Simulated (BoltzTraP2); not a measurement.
# ZnCdTe₂: Seebeck coefficient across the gap

ZnCdTe₂, trigonal, space group R3m (No. 160), a = 4.430 Å and c = 21.857 Å. Bands from the unnamed code with PBEsol, interpolated and summed by BoltzTraP2 with a constant relaxation time.

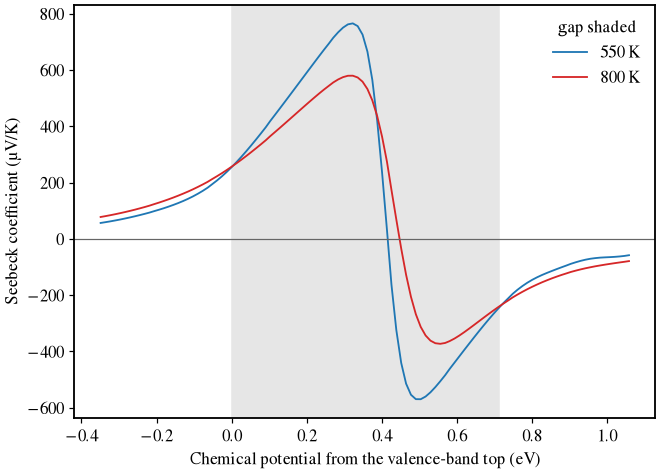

At 550 K S reaches 766 µV/K on the hole side of the gap and −570 µV/K on the electron side. It passes through zero at 0.42 eV, where the parts of holes and electrons cancel. The rule of Goldsmid and Sharp, E_g ≈ 2e|S|T at the largest |S|, gives 0.84 eV; the gap of these bands is 0.71 eV. The rule is rough where one side conducts better than the other, as here. PBEsol tends to make gaps too small, and the peaks with them. The bands have no spin–orbit coupling, which in a crystal with Te shifts and splits the band edges somewhat. Whether ZnCdTe₂ takes this structure at room conditions isn't tested here.

Values given without a source come from calculations.

Wall times in the study that this comes from, which may hold more runs than are used here (PBEsol, ZnCdTe2, 4 atoms), all on 2 threads of Intel Xeon Platinum 8375C at 2.90GHz (Ice Lake), shared host:

| program | run | k-mesh | cutoff | dense mesh | wall time |
| --- | --- | --- | --- | --- | --- |
| unnamed code | cell relaxation | 9×9×9 | 420 eV | – | 31 s |
| unnamed code | SCF, dense-mesh levels and bands, from a saved state | 9×9×9 | 420 eV | 18×18×18 | 81 s |
| BoltzTraP2 | BoltzTraP2 interpolation and integration | – | – | 18×18×18 | 7.7 s |
